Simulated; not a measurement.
# The self-interstitial H_i (6-fold void) in AlH3 (Fd-3m) at charge 0

Aim: the structure, spin and electronic states of H_i (6-fold void) in AlH3 (Fd-3m) with charge 0. The model is a cell of 64 host atoms with 1 H put in.

Program: an electronic-structure code. Level of theory: plane-wave PAW DFT, PBEsol; relaxation and single points of a defect supercell. Results are calculated unless marked as measured.

## Step 1: The starting structure

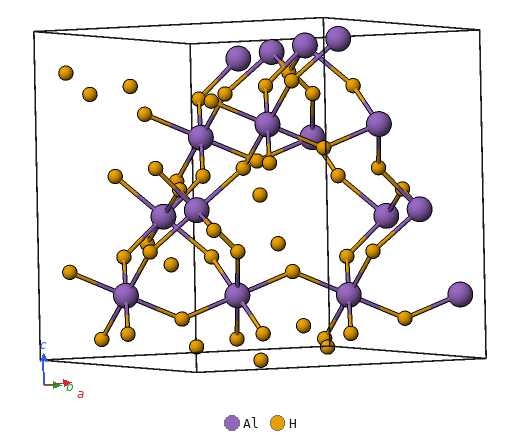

Start, viewed slightly off an axis; aluminium purple, hydrogen orange. Bonds to atoms that aren't drawn are left out.

The cell holds 65 atoms: 16 Al and 49 H. Cell: a = 9.021 Å, b = 9.021 Å, c = 9.021 Å, α = 90.0°, β = 90.0°, γ = 90.0°. It derives from AlH3 (space group Fd-3m). Nearest the centre at fractional (0.930, 0.930, 0.930): H65 at 0.00 Å, H30 at 2.29 Å, H39 at 2.29 Å, H21 at 2.29 Å, H52 at 2.30 Å, H60 at 2.30 Å, H44 at 2.30 Å, Al4 at 2.84 Å.

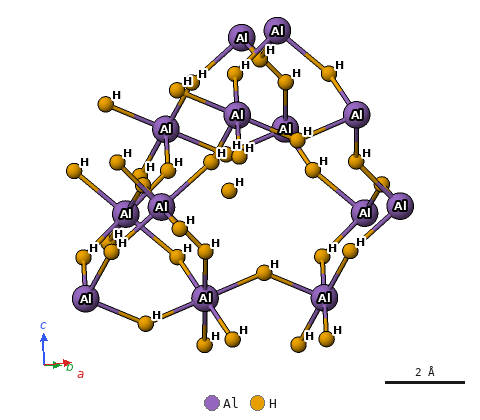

The atoms within 5 Å of the centre.

The host's dielectric constants go in as inputs: 3.61 for the electrons alone, 7.73 with the ions, from a response run on this crystal (DFPT, PBEsol) at that run's own cell.

The cell's shortest repeat is 9.0 Å.

The total moment is held at 1 μB.

## Step 2: Relaxation, PBEsol

Random displacements of about 0.05 Å break the site symmetry at the start, so that the relaxation can reach a distorted minimum if there is one. Forces are taken at one point at (¼, ¼, ¼). The electron count is odd, so at least one spin is unpaired; this run locks the moment at 1 μB.

Contents of q0_M1.relax/input.yaml:

```yaml
crystal:
  lattice:
    - [9.02102757, 0.0, 0.0]
    - [0.0, 9.02102757, 0.0]
    - [0.0, 0.0, 9.02102757]
  atoms:
    - { symbol: Al, position: [0.125, 0.375, 0.875] }
    - { symbol: Al, position: [0.125, 0.875, 0.375] }
    - { symbol: Al, position: [0.625, 0.375, 0.375] }
    - { symbol: Al, position: [0.625, 0.875, 0.875] }
    - { symbol: Al, position: [0.375, 0.125, 0.875] }
    - { symbol: Al, position: [0.375, 0.625, 0.375] }
    - { symbol: Al, position: [0.875, 0.125, 0.375] }
    - { symbol: Al, position: [0.875, 0.625, 0.875] }
    - { symbol: Al, position: [0.375, 0.375, 0.625] }
    - { symbol: Al, position: [0.375, 0.875, 0.125] }
    - { symbol: Al, position: [0.875, 0.375, 0.125] }
    - { symbol: Al, position: [0.875, 0.875, 0.625] }
    - { symbol: Al, position: [0.125, 0.125, 0.625] }
    - { symbol: Al, position: [0.125, 0.625, 0.125] }
    - { symbol: Al, position: [0.625, 0.125, 0.125] }
    - { symbol: Al, position: [0.625, 0.625, 0.625] }
    - { symbol: H, position: [0.0, 0.0, 0.30329928] }
    - { symbol: H, position: [0.0, 0.5, 0.80329928] }
    - { symbol: H, position: [0.5, 0.0, 0.80329928] }
    - { symbol: H, position: [0.5, 0.5, 0.30329928] }
    - { symbol: H, position: [0.0, 0.0, 0.69670072] }
    - { symbol: H, position: [0.0, 0.5, 0.19670072] }
    - { symbol: H, position: [0.5, 0.0, 0.19670072] }
    - { symbol: H, position: [0.5, 0.5, 0.69670072] }
    - { symbol: H, position: [0.0, 0.30329928, 0.0] }
    - { symbol: H, position: [0.0, 0.80329928, 0.5] }
    - { symbol: H, position: [0.5, 0.30329928, 0.5] }
    - { symbol: H, position: [0.5, 0.80329928, 0.0] }
    - { symbol: H, position: [0.0, 0.19670072, 0.5] }
    - { symbol: H, position: [0.0, 0.69670072, 0.0] }
    - { symbol: H, position: [0.5, 0.19670072, 0.0] }
    - { symbol: H, position: [0.5, 0.69670072, 0.5] }
    - { symbol: H, position: [0.30329928, 0.0, 0.0] }
    - { symbol: H, position: [0.30329928, 0.5, 0.5] }
    - { symbol: H, position: [0.80329928, 0.0, 0.5] }
    - { symbol: H, position: [0.80329928, 0.5, 0.0] }
    - { symbol: H, position: [0.19670072, 0.0, 0.5] }
    - { symbol: H, position: [0.19670072, 0.5, 0.0] }
    - { symbol: H, position: [0.69670072, 0.0, 0.0] }
    - { symbol: H, position: [0.69670072, 0.5, 0.5] }
    - { symbol: H, position: [0.25, 0.25, 0.94670072] }
    - { symbol: H, position: [0.25, 0.75, 0.44670072] }
    - { symbol: H, position: [0.75, 0.25, 0.44670072] }
    - { symbol: H, position: [0.75, 0.75, 0.94670072] }
    - { symbol: H, position: [0.25, 0.25, 0.55329928] }
    - { symbol: H, position: [0.25, 0.75, 0.05329928] }
    - { symbol: H, position: [0.75, 0.25, 0.05329928] }
    - { symbol: H, position: [0.75, 0.75, 0.55329928] }
    - { symbol: H, position: [0.25, 0.44670072, 0.75] }
    - { symbol: H, position: [0.25, 0.94670072, 0.25] }
    - { symbol: H, position: [0.75, 0.44670072, 0.25] }
    - { symbol: H, position: [0.75, 0.94670072, 0.75] }
    - { symbol: H, position: [0.25, 0.05329928, 0.75] }
    - { symbol: H, position: [0.25, 0.55329928, 0.25] }
    - { symbol: H, position: [0.75, 0.05329928, 0.25] }
    - { symbol: H, position: [0.75, 0.55329928, 0.75] }
    - { symbol: H, position: [0.44670072, 0.25, 0.75] }
    - { symbol: H, position: [0.44670072, 0.75, 0.25] }
    - { symbol: H, position: [0.94670072, 0.25, 0.25] }
    - { symbol: H, position: [0.94670072, 0.75, 0.75] }
    - { symbol: H, position: [0.05329928, 0.25, 0.75] }
    - { symbol: H, position: [0.05329928, 0.75, 0.25] }
    - { symbol: H, position: [0.55329928, 0.25, 0.25] }
    - { symbol: H, position: [0.55329928, 0.75, 0.75] }
  supercell: [1, 1, 1]
  defects:
    - { interstitial: { symbol: H, position: [0.93009, 0.93009, 0.93009] } }
basis:
  ecutwfc: 420
  xc_grid: 2
hamiltonian:
  xc: pbesol
kpoints:
  mp_grid: { grid: [1, 1, 1], shift: [0.25, 0.25, 0.25] }
magnetization:
  spin_polarized: true
  initial_magnetization: 1
  spin_locking: { lock_magnetization: hard }
scf:
  occupations: { method: fixed }
  max_iter: 60
output:
  forces: true
  charged_corrections: { epsilon: 3.61, static_epsilon: 7.73 }
relax:
  f_tol: 0.02
  max_steps: 80
  random_displacement: { amplitude: 0.05, seed: 6832 }
checkpoint:
  write: "../q0_M1.relax.run"
  compress: false
  write_wavefunctions: true
  write_every: 100000
```

The run is started by

```console
$ dft run input.yaml --threads 4 --pin off --max-ram 7536MiB --backend cpu --events-out ev --progress --plain --runs-dir out
```

Numbers of over 12 decimals in the logs are rounded to 6 here.

What it wrote:

```text
[... repeated set-up lines and file paths are left out, and long positions are rounded to six places ...]
Engine: dft, aarch64-unknown-linux-gnu
Pseudopotentials: kind: paw
Pseudopotential: Al, paw, valence charge 3, recommended cutoff 420 eV (normal), Al.paw
Pseudopotential: H, paw, valence charge 1, recommended cutoff 420 eV (normal), H.paw
Functional definition: PBEsol
  exchange = pbesol_x
  correlation = pbesol_c
Crystal: 65 atoms, lattice volume = 734.122 Å³
Basis set: ecut = 420 eV, 14363 PW (Γ), exchange–correlation on 128×128×128 points (8 copies of the dense FFT grid, shifted against one another)
Bands: 114, of which v1, the nominal top of the filled ones, is band 49 counted from 1 (48 counted from 0)
Symmetry: 1 space group operations
k-points: 1
Non-local potential: Al, projectors of the file, l = 0: 2, l = 1: 2, l = 2: 1
Non-local potential: H, projectors of the file, l = 0: 2, l = 1: 1
PAW form: soft (Blöchl's): semilocal exchange-correlation on the pseudo side does not see the compensation charge
PAW frozen core: Al, regenerated for the run's functional, and the local potential with it (the file was generated under x = pbe(κ = 0.804, μ = 0.219515), c = pbe(β = 0.066725))
PAW one-centre angular grid: Al, 110 points (default); XC on 64 Gauss nodes
PAW one-centre angular grid: H, 110 points (default); XC on 64 Gauss nodes
Starting moments: Σ|m| = 1 μB on 65 of 65 sites
Initial wavefunctions: pseudopotential atomic-orbital guess
Functional: x = pbesol(κ = 0.804, μ = 0.123457), c = pbesol(β = 0.046)
SCF iter   1: F=—  HF=-9167.651910 eV  |F-HF|=—  |Δ(HF+E_count)|=         —  Δρ=3.87e-2 (↑3.71e-2 ↓3.87e-2)  dr2=3.42e1  dr2_m=2.93e-1  M=1.000 μB ∫|m|=1.022 μB  β_m=0.30  ethr=3.10e-3  ⟨swp⟩=4.0  Hψ=772  notcnv=0  defer=124
preconditioner: auto → Resta (q_TF=auto, 1.947 Å⁻¹)  ε∞=2.4  [insulator: Δε(μ)=2.124 eV  Ē_g=11.324 eV  n_scr=80 (ndim 8)  ℏωp=13.5 eV  f_vac=0.009  ε∞_Penn≈2.4]
spin=Collinear: Resta preconditioning applied to the charge; magnetization (m = ρ↑ − ρ↓) channel mixes plain (no charge-response kernel on spin).
SCF iter   2: F=—  HF=-9161.596171 eV  |F-HF|=—  |Δ(HF+E_count)|=    6.06e0  Δρ=2.61e-2 (↑2.51e-2 ↓2.61e-2)  dr2=1.64e1  dr2_m=1.83e-1  M=1.000 μB ∫|m|=1.019 μB  β_m=0.63  ethr=3.10e-3  ⟨swp⟩=3.0  Hψ=346  notcnv=0  defer=123
SCF iter   3: F=—  HF=-9156.058222 eV  |F-HF|=—  |Δ(HF+E_count)|=    5.54e0  Δρ=2.23e-3 (↑2.23e-3 ↓2.01e-3)  dr2=1.54e-1  dr2_m=2.85e-3  M=1.000 μB ∫|m|=1.037 μB  β_m=0.81  ethr=3.10e-3  ⟨swp⟩=2.5  Hψ=291  notcnv=0  defer=116
SCF iter   4: F=—  HF=-9156.188369 eV  |F-HF|=—  |Δ(HF+E_count)|=   1.30e-1  Δρ=5.89e-4 (↑5.89e-4 ↓4.24e-4)  dr2=1.46e-2  dr2_m=3.51e-4  M=1.000 μB ∫|m|=1.031 μB  β_m=0.91  ethr=1.59e-4  ⟨swp⟩=3.5  Hψ=346  notcnv=0  defer=127
SCF iter   5: F=—  HF=-9156.218403 eV  |F-HF|=—  |Δ(HF+E_count)|=   3.00e-2  Δρ=9.18e-5 (↑9.14e-5 ↓9.18e-5)  dr2=5.44e-4  dr2_m=1.47e-6  M=1.000 μB ∫|m|=1.031 μB  β_m=0.95  ethr=1.51e-5  ⟨swp⟩=3.0  Hψ=217  notcnv=0  defer=127
SCF iter   6: F=—  HF=-9156.220739 eV  |F-HF|=—  |Δ(HF+E_count)|=   2.34e-3  Δρ=3.08e-5 (↑3.08e-5 ↓2.83e-5)  dr2=3.69e-5  dr2_m=1.16e-6  M=1.000 μB ∫|m|=1.030 μB  β_m=0.97  ethr=5.61e-7  ⟨swp⟩=2.0  Hψ=329  notcnv=0  defer=127
SCF iter   7: F=—  HF=-9156.220848 eV  |F-HF|=—  |Δ(HF+E_count)|=   1.09e-4  Δρ=8.07e-6 (↑8.07e-6 ↓7.78e-6)  dr2=3.10e-6  dr2_m=1.26e-7  M=1.000 μB ∫|m|=1.030 μB  β_m=0.95  ethr=1.03e-8  ⟨swp⟩=4.0  Hψ=516  notcnv=0
SCF iter   8: F=-9156.220853 eV  HF=-9156.220853 eV  |F-HF|=2.65e-7  |Δ(HF+E_count)|=   5.15e-6  Δρ=2.44e-6 (↑2.44e-6 ↓2.04e-6)  dr2=1.44e-7  dr2_m=1.20e-8  M=1.000 μB ∫|m|=1.030 μB  ethr=3.19e-9  ⟨swp⟩=3.0  Hψ=432  notcnv=0
SCF 1 converged in 8 iterations: F = -9156.220853 eV  dr2 = 1.44e-7
  greatest PAW one-centre occupation: 0.432 electrons in one spin orbital (limit 2), on the H atom at site 64 (counted from 0), in its partial waves of l = 0
relax step   1: F+E_penalty+E_count = -9156.22085295 eV  Δ(F+E_penalty+E_count) = +0.000e0 eV  max|allowed force component| = 1.128e0 eV/Å  Δτ_max = 0.0000 Å  (8 SCF iters, dr2 threshold 1.00e-5 eV, accepted)
[... the SCF cycles and remarks between the steps are left out from here to the last step ...]
relax step   2: F+E_penalty+E_count = -9156.72647587 eV  Δ(F+E_penalty+E_count) = -5.056e-1 eV  max|allowed force component| = 2.936e-1 eV/Å  Δτ_max = 0.0820 Å  (6 SCF iters, dr2 threshold 7.95e-5 eV, accepted)
relax step   3: F+E_penalty+E_count = -9156.78526337 eV  Δ(F+E_penalty+E_count) = -5.879e-2 eV  max|allowed force component| = 1.974e-2 eV/Å  Δτ_max = 0.0801 Å  (6 SCF iters, dr2 threshold 5.39e-6 eV, accepted)
relax step   4: F+E_penalty+E_count = -9156.78526346 eV  Δ(F+E_penalty+E_count) = -8.544e-8 eV  max|allowed force component| = 1.976e-2 eV/Å  Δτ_max = 0.0000 Å  (3 SCF iters, accepted)
relax step   5: F+E_penalty+E_count = -9156.78700474 eV  Δ(F+E_penalty+E_count) = -1.741e-3 eV  max|allowed force component| = 1.475e-2 eV/Å  Δτ_max = 0.0412 Å  (6 SCF iters, accepted)
relax step   6: F+E_penalty+E_count = -9156.78869514 eV  Δ(F+E_penalty+E_count) = -1.690e-3 eV  max|allowed force component| = 9.762e-3 eV/Å  Δτ_max = 0.0899 Å  (7 SCF iters, accepted)
SCF iter   1: F=—  HF=-9156.730720 eV  |F-HF|=—  |Δ(HF+E_count)|=         —  Δρ=1.32e-3 (↑1.24e-3 ↓1.32e-3)  dr2=9.19e-4  dr2_m=1.08e-2  M=1.000 μB ∫|m|=1.023 μB  β_m=0.30  ethr=1.47e-5  ⟨swp⟩=5.5  Hψ=647  notcnv=0  defer=122
SCF iter   2: F=—  HF=-9156.748898 eV  |F-HF|=—  |Δ(HF+E_count)|=   1.82e-2  Δρ=9.38e-4 (↑9.38e-4 ↓9.29e-4)  dr2=4.01e-4  dr2_m=5.78e-3  M=1.000 μB ∫|m|=1.022 μB  β_m=0.65  ethr=9.47e-7  ⟨swp⟩=2.5  Hψ=333  notcnv=0  defer=121
SCF iter   3: F=—  HF=-9156.788779 eV  |F-HF|=—  |Δ(HF+E_count)|=   3.99e-2  Δρ=6.52e-5 (↑6.12e-5 ↓6.52e-5)  dr2=9.30e-5  dr2_m=1.21e-5  M=1.000 μB ∫|m|=1.021 μB  β_m=0.80  ethr=4.14e-7  ⟨swp⟩=4.0  Hψ=316  notcnv=0  defer=119
SCF iter   4: F=—  HF=-9156.789229 eV  |F-HF|=—  |Δ(HF+E_count)|=   4.49e-4  Δρ=2.37e-5 (↑2.37e-5 ↓2.27e-5)  dr2=9.93e-6  dr2_m=2.56e-6  M=1.000 μB ∫|m|=1.021 μB  β_m=0.90  ethr=9.58e-8  ⟨swp⟩=2.5  Hψ=263  notcnv=0  defer=118
SCF iter   5: F=—  HF=-9156.789280 eV  |F-HF|=—  |Δ(HF+E_count)|=   5.11e-5  Δρ=9.00e-6 (↑9.00e-6 ↓5.22e-6)  dr2=1.18e-6  dr2_m=2.18e-7  M=1.000 μB ∫|m|=1.021 μB  β_m=0.95  ethr=1.02e-8  ⟨swp⟩=3.0  Hψ=242  notcnv=0  defer=118
SCF iter   6: F=-9156.789283 eV  HF=-9156.789283 eV  |F-HF|=9.95e-8  |Δ(HF+E_count)|=   2.96e-6  Δρ=1.17e-6 (↑1.03e-6 ↓1.17e-6)  dr2=5.53e-8  dr2_m=8.47e-10  M=1.000 μB ∫|m|=1.021 μB  ethr=1.03e-10  ⟨swp⟩=3.0  Hψ=624  notcnv=0
SCF 7 converged in 6 iterations: F = -9156.789283 eV  dr2 = 5.53e-8
relax step   7: F+E_penalty+E_count = -9156.78928280 eV  Δ(F+E_penalty+E_count) = -5.877e-4 eV  max|allowed force component| = 4.263e-3 eV/Å  Δτ_max = 0.0790 Å  (6 SCF iters, accepted)
NSCF: frozen V_eff on 1 k-points
the band table was solved once a step of the walk had ended and its energy, with any forces and stress, was formed, with the checks that follow a solve (1694 applications of the Hamiltonian). They found nothing against the state; [...]
SCF converged after 6 iterations
Stability checked in part: among states of this total moment the steps that led to this state did not find it unstable. No probe was made; neither looks for a lower state of another moment (fixed_total_moment; see scf.lower_state_search)
Magnetization: 1.0000 μB (49.0000 up, 48.0000 down)
Absolute magnetization: 1.0215 μB (∫|ρ↑−ρ↓|, with the PAW one-centre terms)
Spin contamination: 0.0013 ħ² per cell (⟨S²⟩ above its minimum at these occupations)
Per-site moments (μB) at R_I (Å): [(0.000177361, 0.709149), (0.000176675, 0.709244), (6.20286314756564e-5, 0.709365), [... 62 left out ...]
Free energy (F): -9156.789283 eV
Harris-Foulkes:  -9156.789283 eV  (|F-HF|=9.95e-8)
Internal energy: -9156.789283 eV  (E = F + TS)
E sigma→0 (E₀):  -9156.789283 eV
Fermi energy:    -0.579797 (↑ -0.584348, ↓ -0.579797) eV
--- Per-component energies (eV) ---
  E_band       = -384.717331
  E_kinetic    = 1057.791029
  E_local      = -1581.221043  (includes V_loc(G=0)·N_el)
  E_nonlocal   = 227.633816
  E_hartree    = 515.427801
  E_xc         = -1063.881050
  E_vxc        = -1031.318224  (∫ρ·V_xc dr)
  E_paw        = -7299.658248  (= ΣΔE_a)
  E_vpaw       = -88.399311  (= ΣTr[D̂ρ^β])
  E_aug_tail   = -0.060117  (compensation charges beyond the density's cutoff)
  E_ewald      = -1013.127694
  E_core_change = 0.306224  (= ΣΔE_core)
  E_smearing   = -0.000000  (= −TS)
  E_closure    = 0.000000  (closes the sum)
  Σ components = -9156.789283   (vs F -9156.789283, Δ=0.00e0)
--- Forces (eV/Å), atoms counted from 1 ---
  atom   1  Al     0.00186663     0.00277791     0.00002632
  atom   2  Al     0.00220897     0.00129083     0.00115762
  [... 1 atom left out ...]
  atom   4  Al    -0.00361582    -0.00163650     0.00016866
  [... 3 atoms left out ...]
  atom   8  Al    -0.00166239    -0.00307269    -0.00322639
  [... 3 atoms left out ...]
  atom  12  Al    -0.00247042    -0.00060203    -0.00426377
  [... 8 atoms left out ...]
  atom  21  H      0.00257136     0.00097304    -0.00213487
  [... 8 atoms left out ...]
  atom  30  H      0.00165563    -0.00267590     0.00204049
  [... 8 atoms left out ...]
  atom  39  H     -0.00181832     0.00224733     0.00212492
  [... 4 atoms left out ...]
  atom  44  H     -0.00115297    -0.00069243     0.00086270
  [... 7 atoms left out ...]
  atom  52  H     -0.00133311     0.00111790    -0.00117868
  [... 7 atoms left out ...]
  atom  60  H      0.00172985    -0.00129906    -0.00010018
  [... 4 atoms left out ...]
  atom  65  H      0.00161107     0.00154605     0.00140563
  max |Σ_I F_I| component: 2.99e-5 eV/Å
--- Band table (eV) ---
  k-point 0 ↑: bands = ["-8.8937", "-8.3667", "-8.3482", "-8.3481", [... 106 left out ...] "9.4284", "9.8164", "9.8165", "9.9950"]
  k-point 0 ↓: bands = ["-8.8834", "-8.3525", "-8.3432", "-8.3431", [... 106 left out ...] "9.4297", "9.8225", "9.8226", "10.0168"]
--- Relaxed structure (7 steps of the walk, 7 accepted, 0 SCFs on fresh bases) ---
  F+E_penalty+E_count = -9156.78928280 eV   max|allowed force component| = 4.263e-3 eV/Å
  atoms:
    - { symbol: Al, position: [0.124725, 0.374897, 0.875449] }
    - { symbol: Al, position: [0.124728, 0.875073, 0.375253] }
    [... 1 atom left out ...]
    - { symbol: Al, position: [0.625235, 0.875420, 0.875763] }
    [... 3 atoms left out ...]
    - { symbol: Al, position: [0.875167, 0.625513, 0.875851] }
    [... 3 atoms left out ...]
    - { symbol: Al, position: [0.875187, 0.875445, 0.625906] }
    [... 8 atoms left out ...]
    - { symbol: H, position: [-4.496937879628039e-5, 0.000376, 0.698024] }
    [... 8 atoms left out ...]
    - { symbol: H, position: [3.846620581909663e-5, 0.697672, 0.000657] }
    [... 8 atoms left out ...]
    - { symbol: H, position: [0.697368, 0.000238, 0.000644] }
    [... 4 atoms left out ...]
    - { symbol: H, position: [0.750186, 0.750457, 0.947399] }
    [... 7 atoms left out ...]
    - { symbol: H, position: [0.750227, 0.947019, 0.750863] }
    [... 7 atoms left out ...]
    - { symbol: H, position: [0.946713, 0.750478, 0.750853] }
    [... 4 atoms left out ...]
    - { symbol: H, position: [0.949711, 0.950030, 0.950651] }
```

Wall time 40 s (4 threads of Arm Neoverse V1, shared host); peak memory 1.2 GiB; 2.6 min of CPU time.

Relaxation path:

```csv
step,energy less that of the first step (eV),largest force component (eV/Å)
1,0.0000,1.1277
2,-0.5056,0.2936
3,-0.5644,0.0197
4,-0.5644,0.0198
5,-0.5662,0.0147
6,-0.5678,0.0098
7,-0.5684,0.0043
```

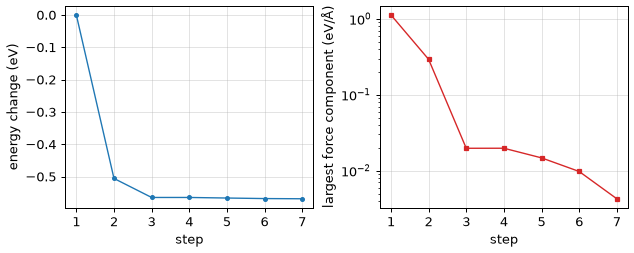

Energy and largest force along the relaxation.

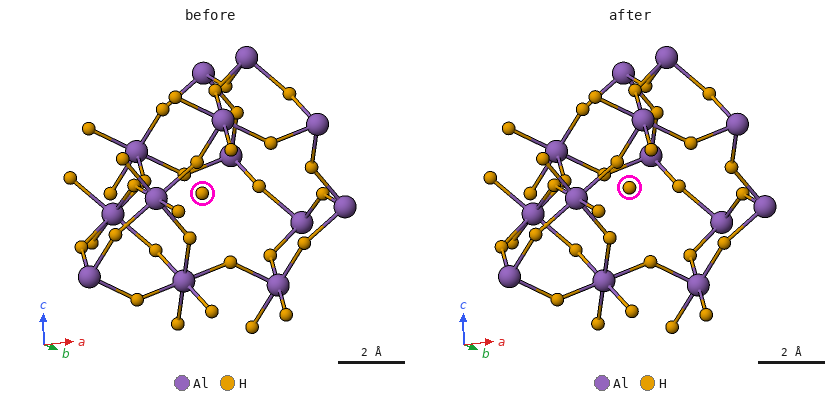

Before and after: the atoms that start within 5 Å of the centre. H65, which moves most, is ringed if it is among them.

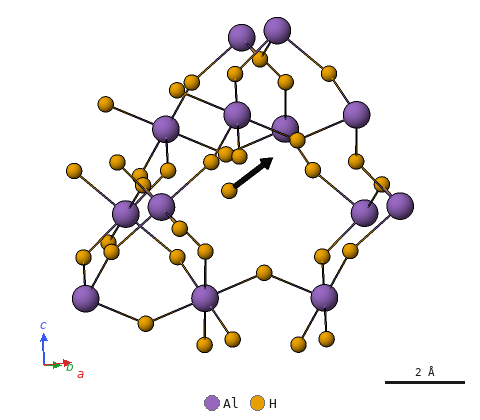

Displacements in the relaxation from the typed sites near the centre, exaggerated, the mean shift taken out; the longest in the cell stands for 0.30 Å.

The atoms that moved most (Å, from the sites as typed, ahead of the random displacement, the mean shift of all atoms taken out):

```csv
atom,dx,dy,dz,length
H65,0.175,0.175,0.178,0.305
H59,-0.007,-0.006,-0.006,0.011
H41,-0.006,-0.006,-0.007,0.011
H50,-0.006,-0.006,-0.006,0.011
H63,-0.010,0.000,0.000,0.010
H47,-0.004,-0.002,-0.008,0.009
H38,0.001,-0.008,-0.004,0.009
H45,0.001,0.000,-0.009,0.009
```

The largest force component ends at 0.0043 eV/Å, within the tolerance of 0.02 eV/Å. The energy fell by 0.57 eV, counted from the randomly displaced start.

Neighbours of H65 at the end:

```csv
atom,distance (Å)
H39,2.364
H30,2.365
H21,2.368
H44,2.546
H52,2.547
H60,2.548
Al4,3.079
Al8,3.079
Al12,3.080
```

(Part 1 of 2 ends here.)

[Logs are printed without paths, hosts, clocks, repeated set-up lines and the standing remarks that a program may print on its own settings, such as how far it seeks lower states.]

[Hosts, paths, dates, database ids (printed as entryN), source tags and the programs' standing remarks are cut or masked in the printed files.]

[A defect's name tells the site on which it was built; relaxed atoms can leave that site.]

[For some hosts the program warned that the k-mesh of the response run may be too coarse for force constants and the static dielectric constant; such warnings are not shown here.]
